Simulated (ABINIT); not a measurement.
# SrTiO3 (Tausonite): one start, several treatments of the self-energy

Wanted: the gap of SrTiO3 (Tausonite) under several approximations, with cost.

Program: ABINIT 10.8.3. Level of theory: PBE and many-body steps on it, plane waves. Results are calculated unless marked as measured.

**The experiments to reproduce.**

- Gap 3.77 eV: direct gap (M0 critical point); spectroscopic ellipsometry, second-derivative fit; 300 K; bulk crystal (commercial single crystal) (“Optical probe of ferroelectric order in bulk and thin film perovskite titanates”, 2013, arxiv:1309.1245).

This is a report of a sequence of runs, with most program output left out.

**1. Set-up**

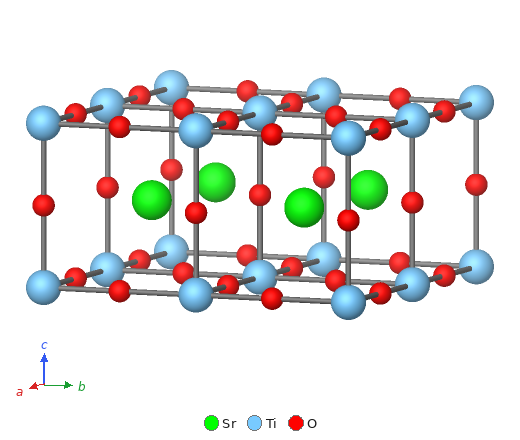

Start, viewed slightly off an axis; strontium green, titanium blue, oxygen red. 2×2×1 cells are drawn. Some periodic images of atoms are drawn too.

The cell and positions come from the Crystallography Open Database and are kept as given unless a step says otherwise.

**2. Empty states on the mesh, 4×4×4 mesh, 205 bands**

This step: ABINIT 10.8.3; DFT, PBE, plane waves, norm-conserving pseudopotentials.

The sums over transitions need many empty states on a uniform mesh; this step solves for them.

The input, run.abi:

```
acell 3*1.0 Angstrom
rprim 
  3.905280000000 0.000000000000 0.000000000000
  0.000000000000 3.905280000000 0.000000000000
  0.000000000000 0.000000000000 3.905280000000
ntypat 3
znucl 38 22 8
natom 5
typat 1 2 3 3 3
xred 
  0.500000000000 0.500000000000 0.500000000000
  0.000000000000 0.000000000000 0.000000000000
  0.500000000000 0.000000000000 0.000000000000
  0.000000000000 0.500000000000 0.000000000000
  0.000000000000 0.000000000000 0.500000000000
pp_dirpath "pseudos"
pseudos "Sr.upf, Ti.upf, O.upf"
ecut 38
ngkpt 4 4 4
nshiftk 1
shiftk 0 0 0
kptopt 1
chksymbreak 0
irdden 1
istwfk *1
nband 205
prtvol 0
optdriver 6
gwr_task "HDIAGO"
paral_kgb 0
occopt 1
indata_prefix "in"
outdata_prefix "out"
tmpdata_prefix "tmp"
```

Started as:

```console
$ OMP_NUM_THREADS=1 mpirun -n 4 abinit run.abi > log
```

Run time: 3.1 min. Hardware: 4 MPI ranks of Arm Neoverse V1, shared host; peak memory 4.6 GiB; 12 min of CPU time.

Numbers from this step:

- gap: 1.908 eV
- k of the valence top: 0.5, 0.5, 0.5
- k of the conduction bottom: 0, 0, 0
- least direct gap: 2.263 eV
- k points computed: 10
- lowest point of the top converged band, above the valence top: 107.3398 eV

On this mesh the gap is 1.908 eV.

The density comes from a self-consistent run that is not shown.

**3. Screening, 4×4×4 mesh, 197 bands, screening to 190.5 eV**

The RPA dielectric matrix is built and inverted for each q.

This step: RPA screening on PBE, plane waves, norm-conserving pseudopotentials.

Edit run.abi of step 2 so:

```diff
@@ -23,10 +23,11 @@
 chksymbreak 0
-irdden 1
 istwfk *1
-nband 205
-prtvol 0
-optdriver 6
-gwr_task "HDIAGO"
-paral_kgb 0
 occopt 1
+irdwfk 1
+optdriver 3
+nband 197
+ecuteps 7
+inclvkb 2
+awtr 1
+symchi 1
 indata_prefix "in"
```

It took 3.2 min on 4 MPI ranks; peak memory 1.6 GiB; 13 min of CPU time.

Numbers from this step:

| Property | Result |
| --- | --- |
| ε∞ with local fields, on this mesh, along the program's q direction | 6.391 |
| the same without local fields | 6.776 |
| plasma frequency | 30.43 eV |
| plane waves in the screening matrix | 365 |

Local fields lower ε∞ by 6 %. On a Γ-centred mesh this coarse the value itself is usually too large, while a short band sum pulls it down.

**4. G0W0, Godby-Needs plasmon pole**

The self-energy is evaluated for the states that the input lists, and the levels follow from it, in one-shot runs by the linearised quasiparticle equation.

This step: G0W0 on PBE, plane waves, norm-conserving pseudopotentials.

Edit run.abi of step 3 so:

```diff
@@ -26,8 +26,17 @@
 irdwfk 1
-optdriver 3
+optdriver 4
 nband 197
+gwcalctyp 0
+ecutsigx 38
+symsigma 1
+nkptgw 2
+kptgw 
+  0.5000000000 0.5000000000 0.5000000000
+  0.0000000000 0.0000000000 0.0000000000
+bdgw 
+  18 23
+  18 23
 ecuteps 7
-inclvkb 2
-awtr 1
-symchi 1
+irdscr 1
+ppmodel 1
 indata_prefix "in"
```

Wall time 42 s (4 MPI ranks); peak memory 1.7 GiB.

Numbers from this step:

- G0W0 gap on the points computed: 3.479 eV
- starting gap on the mesh: 1.908 eV
- k of the valence top: 0.5, 0.5, 0.5
- k of the conduction bottom: 0, 0, 0
- Z at the valence top: 0.767
- Z at the conduction bottom: 0.781
- least direct G0W0 gap on the computed points: 3.852 eV

The gap on the mesh goes from 1.91 eV to 3.48 eV, a correction of +1.57 eV.

**5. G0W0, Hybertsen-Louie plasmon pole**

Edit run.abi of step 4 so:

```diff
@@ -40,3 +40,3 @@
 irdscr 1
-ppmodel 1
+ppmodel 2
 indata_prefix "in"
```

Run time: 41 s. Hardware: 4 MPI ranks; peak memory 1.6 GiB.

Numbers from this step:

```
G0W0 gap on the points computed              : 4.208 eV
starting gap on the mesh                     : 1.908 eV
k of the valence top                         : 0.5, 0.5, 0.5
k of the conduction bottom                   : 0, 0, 0
Z at the valence top                         : 0.831
Z at the conduction bottom                   : 0.85
least direct G0W0 gap on the computed points : 4.544 eV
```

Against G0W0 in ABINIT (4×4×4 mesh, 197 bands, screening to 190.5 eV, Godby-Needs plasmon pole), the gap moves by +0.729 eV.

**6. G0W0, von der Linden-Horsch plasmon pole**

Edit run.abi of step 5 so:

```diff
@@ -40,3 +40,3 @@
 irdscr 1
-ppmodel 2
+ppmodel 3
 indata_prefix "in"
```

Wall time 17 s (4 MPI ranks); peak memory 1.5 GiB.

Numbers from this step:

```yaml
g0w0_gap_on_the_points_computed: 3.621 eV
starting_gap_on_the_mesh: 1.908 eV
k_of_the_valence_top: 0.5, 0.5, 0.5
k_of_the_conduction_bottom: 0, 0, 0
least_direct_g0w0_gap_on_the_computed_points: 3.990 eV
```

Against G0W0 in ABINIT (4×4×4 mesh, 197 bands, screening to 190.5 eV, Godby-Needs plasmon pole), the gap moves by +0.142 eV.

**7. G0W0, Engel-Farid plasmon pole**

Edit run.abi of step 6 so:

```diff
@@ -40,3 +40,3 @@
 irdscr 1
-ppmodel 3
+ppmodel 4
 indata_prefix "in"
```

Run time: 17 s. Hardware: 4 MPI ranks; peak memory 1.6 GiB.

Numbers from this step:

```
G0W0 gap on the points computed              : 3.600 eV
starting gap on the mesh                     : 1.908 eV
k of the valence top                         : 0.5, 0.5, 0.5
k of the conduction bottom                   : 0, 0, 0
least direct G0W0 gap on the computed points : 3.982 eV
```

Against G0W0 in ABINIT (4×4×4 mesh, 197 bands, screening to 190.5 eV, Godby-Needs plasmon pole), the gap moves by +0.121 eV.

**8. One-shot Hartree-Fock**

This step: one-shot Hartree-Fock on PBE, plane waves, norm-conserving pseudopotentials.

Edit run.abi of step 7 so:

```diff
@@ -27,4 +27,4 @@
 optdriver 4
-nband 197
-gwcalctyp 0
+nband 24
+gwcalctyp 5
 ecutsigx 38
@@ -38,5 +38,4 @@
   18 23
-ecuteps 7
-irdscr 1
-ppmodel 4
+ixc_sigma 40
+fftgw 31
 indata_prefix "in"
```

Run time: 4.4 s. Hardware: 4 MPI ranks; peak memory 0.31 GiB.

This step gave:

| Quantity | Value |
| --- | --- |
| quasiparticle gap on the points computed | 14.33 eV |
| starting gap on the mesh | 1.908 eV |
| k of the valence top | 0.5, 0.5, 0.5 |
| k of the conduction bottom | 0, 0, 0 |
| least direct quasiparticle gap on the computed points | 14.52 eV |

Against G0W0 in ABINIT (4×4×4 mesh, 197 bands, screening to 190.5 eV, Godby-Needs plasmon pole), the gap moves by +10.855 eV.

**9. Screening, 4×4×4 mesh, 197 bands, screening to 190.5 eV**

This step: RPA screening on PBE, plane waves, norm-conserving pseudopotentials.

Edit run.abi of step 8 so:

```diff
@@ -26,16 +26,11 @@
 irdwfk 1
-optdriver 4
-nband 24
-gwcalctyp 5
-ecutsigx 38
-symsigma 1
-nkptgw 2
-kptgw 
-  0.5000000000 0.5000000000 0.5000000000
-  0.0000000000 0.0000000000 0.0000000000
-bdgw 
-  18 23
-  18 23
-ixc_sigma 40
-fftgw 31
+optdriver 3
+nband 197
+ecuteps 7
+inclvkb 2
+awtr 1
+symchi 1
+gwcalctyp 1
+nfreqre 0
+nfreqim 16
 indata_prefix "in"
```

Run time: 14 min. Hardware: 4 MPI ranks; peak memory 1.8 GiB; 58 min of CPU time.

This step gave:

| Quantity | Value |
| --- | --- |
| ε∞ with local fields, on this mesh, along the program's q direction | 6.391 |
| the same without local fields | 6.776 |
| plasma frequency | 30.43 eV |
| plane waves in the screening matrix | 365 |

**10. G0W0, analytic continuation**

This step: G0W0 on PBE, plane waves, norm-conserving pseudopotentials.

Edit run.abi of step 9 so:

```diff
@@ -26,11 +26,18 @@
 irdwfk 1
-optdriver 3
+optdriver 4
 nband 197
+gwcalctyp 1
+ecutsigx 38
+symsigma 1
+nkptgw 2
+kptgw 
+  0.5000000000 0.5000000000 0.5000000000
+  0.0000000000 0.0000000000 0.0000000000
+bdgw 
+  18 23
+  18 23
 ecuteps 7
-inclvkb 2
-awtr 1
-symchi 1
-gwcalctyp 1
-nfreqre 0
-nfreqim 16
+irdscr 1
+nomegasi 12
+omegasimax 25 eV
 indata_prefix "in"
```

The job ended after 29 s (4 MPI ranks; peak memory 2.1 GiB).

Numbers from this step:

* G0W0 gap on the points computed: 3.416 eV
* starting gap on the mesh: 1.908 eV
* k of the valence top: 0.5, 0.5, 0.5
* k of the conduction bottom: 0, 0, 0
* least direct G0W0 gap on the computed points: 3.81 eV

Against G0W0 in ABINIT (4×4×4 mesh, 197 bands, screening to 190.5 eV, Godby-Needs plasmon pole), the gap moves by −0.063 eV.

**11. Side by side**

Times are wall times on 4 MPI ranks of Arm Neoverse V1, shared host, good to a factor of about two. A run's time includes the screening step that it read.

```
                                     run   mesh  bands  screening cutoff (eV)  DFT gap (eV)  gap on the mesh (eV)  direct (eV)  ε∞ used     time
          G0W0, Godby-Needs plasmon pole  4×4×4    197                  190.5         1.908                 3.479        3.852     6.39  3.9 min
      G0W0, Hybertsen-Louie plasmon pole  4×4×4    197                  190.5         1.908                 4.208        4.544     6.39  3.8 min
G0W0, von der Linden-Horsch plasmon pole  4×4×4    197                  190.5         1.908                 3.621        3.990     6.39  3.4 min
          G0W0, Engel-Farid plasmon pole  4×4×4    197                  190.5         1.908                 3.600        3.982     6.39  3.4 min
                   one-shot Hartree-Fock  4×4×4      -                      -         1.908                14.334       14.520        -    4.4 s
             G0W0, analytic continuation  4×4×4    197                  190.5         1.908                 3.416        3.810     6.39   15 min
```

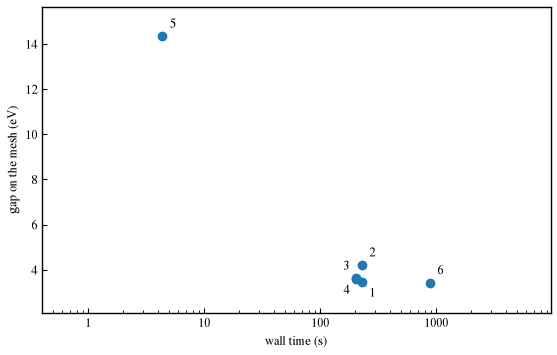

Result against wall time. Points are numbered: 1 G0W0, Godby-Needs plasmon ; 2 G0W0, Hybertsen-Louie plas; 3 G0W0, von der Linden-Horsc; 4 G0W0, Engel-Farid plasmon ; 5 one-shot Hartree-Fock; 6 G0W0, analytic continuatio.

**12. What came out**

| Quantity | Value |
| --- | --- |
| G0W0, Godby-Needs plasmon pole | 3.479 eV |
| G0W0, Hybertsen-Louie plasmon pole | 4.208 eV |
| G0W0, von der Linden-Horsch plasmon pole | 3.621 eV |
| G0W0, Engel-Farid plasmon pole | 3.600 eV |
| one-shot Hartree-Fock | 14.334 eV |
| G0W0, analytic continuation | 3.416 eV |
| known limits | not at the basis limit; no spin-orbit coupling; coarse k mesh |

**Reading.** G0W0, Hybertsen-Louie plasmon pole: +0.729 eV against G0W0, Godby-Needs plasmon pole. G0W0, von der Linden-Horsch plasmon pole: +0.142 eV against G0W0, Godby-Needs plasmon pole. G0W0, Engel-Farid plasmon pole: +0.121 eV against G0W0, Godby-Needs plasmon pole. One-shot Hartree-Fock: +10.855 eV against G0W0, Godby-Needs plasmon pole. G0W0, analytic continuation: −0.063 eV against G0W0, Godby-Needs plasmon pole. Bare exchange alone opens the gap to 14.33 eV; against G0W0, correlation takes back 10.85 eV. Against experiment, by G0W0, Godby-Needs plasmon pole: the direct gap of 3.85 eV lies +0.08 eV from the measured 3.77 eV (direct, 300 K, 2013). An exciton line or allowed optical edge lies below the quasiparticle gap by the binding energy; a forbidden edge can push the onset above it. These are gaps on the mesh, at modest bands and cutoff. The calculation has static nuclei and no excitons; a measured gap holds zero-point and thermal motion, which mostly lowers it. Bands and cutoff are finite, so the gap is not at the basis limit. The miss can reach some tenths of an eV and take either sign; the mesh is an error of its own. In the G0W0 runs levels were corrected at 2 k points alone, so a gap called «on the mesh» is the least over those, and an edge elsewhere would be missed. The 4×4×4 mesh is coarse for this cell, which bears on the long-range parts of exchange and screening. This is the ideal cubic cell; many perovskites, halides above all, are cubic only on average, and local tilts or off-centring can widen the gap. The many-body steps are scalar-relativistic: spin-orbit coupling is not in them.

[Paths, hosts, dates, memory and timing lines, banners, echoed tables and standing remarks are left out of the program output.]

[Logs are printed without paths, hosts, clocks, repeated set-up lines and the standing remarks that a program may print on its own settings, such as how far it seeks lower states.]

[Runs of the session that timed out or met a known fault of the program may be left out.]

[Hosts, paths, dates, database ids (printed as entryN), source tags and the programs' standing remarks are cut or masked in the printed files.]

[G0W0 gaps are taken among the corrected bands and points alone; a level outside them can change the order at an edge.]

[Where the unnamed code stands beside ABINIT at settings called matched, ABINIT's density can come from a denser mesh and the files from another edition; pairs whose starting gaps differed by over 0.03 eV were left out, so agreement reads better than it is.]
